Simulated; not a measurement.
# Bands of ScAl₃ along high-symmetry lines

ScAl₃ (space group Pm3̄m, No. 221); a = 4.088 Å. The bands below were taken from a PBE calculation by the program (a plane-wave cutoff of 420 eV and 10 × 10 × 10 k-points). Zero is the Fermi level.

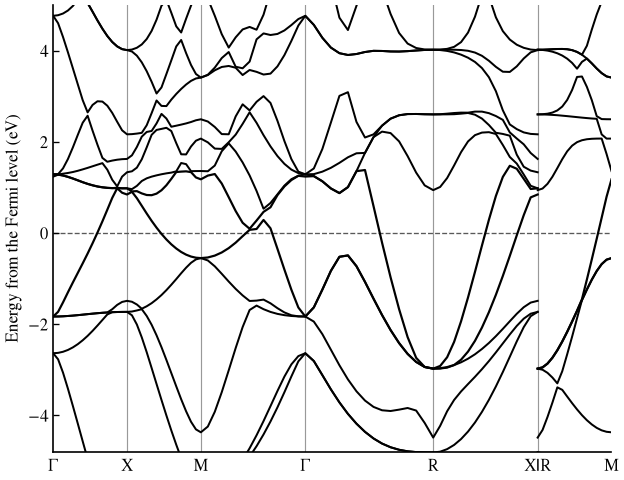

There is no gap: two bands pass through the Fermi level on the path. The lowest of them runs from −2.98 eV at R to 0.98 eV between X and Γ (about 13 % of the way from X). Another, higher up, runs from −2.98 eV at R to 1.47 eV between X and R (about 27 % of the way from X).

The run (SCF, bands and DOS, PBE, ScAl3, 4 atoms, k-mesh 10×10×10, cutoff 420 eV, dense mesh 14×14×14) took 6.3 s on 2 threads of Arm Neoverse V2, shared host.
